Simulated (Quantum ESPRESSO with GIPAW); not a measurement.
# ²⁹Si powder pattern of Al₂SiO₅ at rest

Al₂SiO₅, orthorhombic, space group Pnnm (No. 58). The magnetic shielding tensors come from a GIPAW calculation (LDA, Quantum ESPRESSO), after the atoms had been relaxed with PBEsol in the given cell. The plot shows what the Si site would give in a powder that doesn't spin, from the shielding tensor alone; couplings to other nuclei are left out, and 0.94 ppm of broadening is added. No reference line is used, so all values count from the isotropic shift.

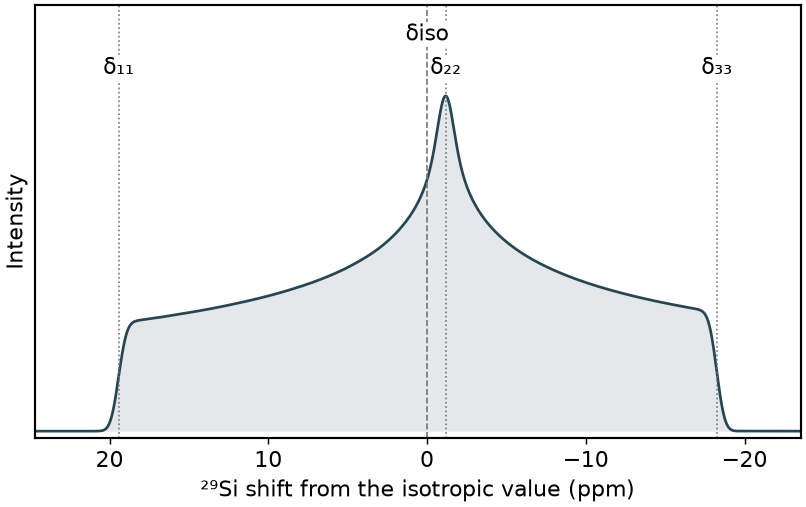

## Read from the plot

1. At which shifts do the tensor's principal values lie?
2. Where would the line stand under fast magic-angle spinning?
3. How large is the span?

## Answers

1. 19.4, −1.2 and −18.3 ppm: the two ends and the peak between them.
2. At zero, their mean.
3. 37.7 ppm.

Each Si atom has four O at 1.62 to 1.65 Å, none of them bridging.

Wall times in the study that this comes from, which may hold more runs than are used here (LDA, Al2SiO5, 32 atoms, k-mesh 2×2×3, cutoff 55 Ry), all on 4 MPI ranks of Arm Neoverse V1, shared host:

| program | run | wall time |
| --- | --- | --- |
| Quantum ESPRESSO's pw.x | SCF | 4 min |
| Quantum ESPRESSO's gipaw.x | NMR shieldings | 20 min |

Each time is that of one step. Some steps read the files of earlier runs, which need not all be listed here.

[This study's Quantum ESPRESSO runs used a patched development version (8.0dev).]
